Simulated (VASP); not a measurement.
# Electronic density of states of CaO

Lime (CaO) (space group Fm3̄m, No. 225); a = 4.794 Å. Calculated in VASP with the r²SCAN functional (14 × 14 × 14 k-points). Projections count the spheres around the atoms, so they don't add up to the total; percentages are shares of the projected part. Zero is the top of the valence band.

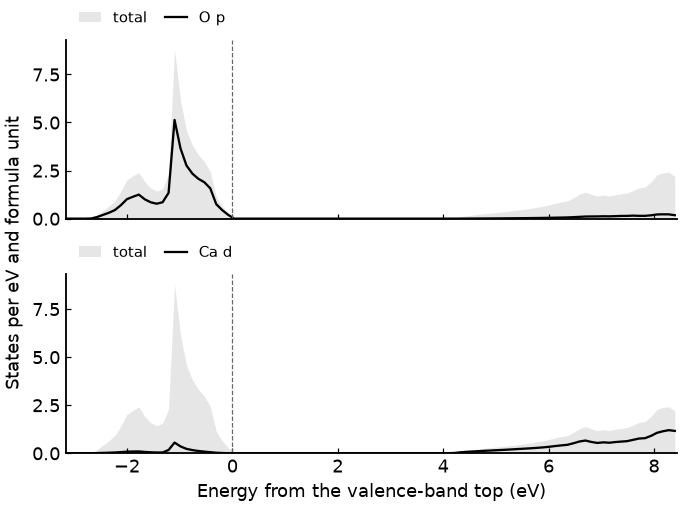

## Questions

1. Where in the plot is the highest peak of filled states, and what makes it?
2. What are the highest filled states made of?
3. What are the lowest empty states made of?
4. Read off the gap.

## Answers

1. Near −1.1 eV; mostly O p (88 %).
2. Nearly all O p (91 %), counted over the uppermost 1 eV.
3. Nearly all Ca d (92 %), counted over 1.5 eV from the edge.
4. About 4.2 eV.

r²SCAN as a rule gives too small a gap.

Run time: 6.4 min on 2 MPI ranks of AMD EPYC 7R43 (Zen 3), shared host (VASP, SCF and DOS, r2SCAN+rVV10, CaO, 2 atoms, k-mesh 14×14×14, cutoff 520 eV).
